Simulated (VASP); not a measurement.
# Band structure of YSn₃

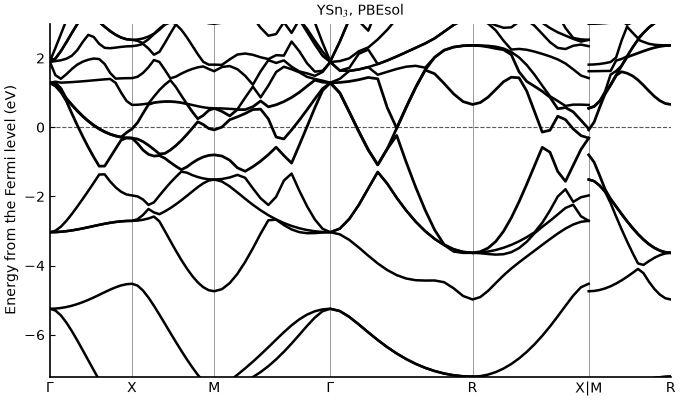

YSn₃, cubic, space group Pm3̄m (No. 221); a = 4.700 Å. The plot shows bands computed with PBEsol in VASP (6 × 6 × 6 k-points). Zero is the Fermi level.

There is no gap: three bands pass through the Fermi level on the path. The lowest of them runs from −3.63 eV at R to 1.28 eV at Γ. Another, higher up, runs from −1.09 eV between Γ and R (about 33 % of the way from Γ) to 1.65 eV between R and Γ (about 33 % of the way from R). Spin–orbit coupling is left out; with Sn in the crystal it would split and shift some of these bands, gaps included. Whether YSn₃ takes this structure at room conditions isn't tested here.

Measured cost: 56 s on 4 MPI ranks of Intel Xeon Platinum 8375C at 2.90GHz (Ice Lake), shared host (VASP, SCF and bands, PBEsol, YSn3, 4 atoms, k-mesh 6×6×6, cutoff 400 eV).
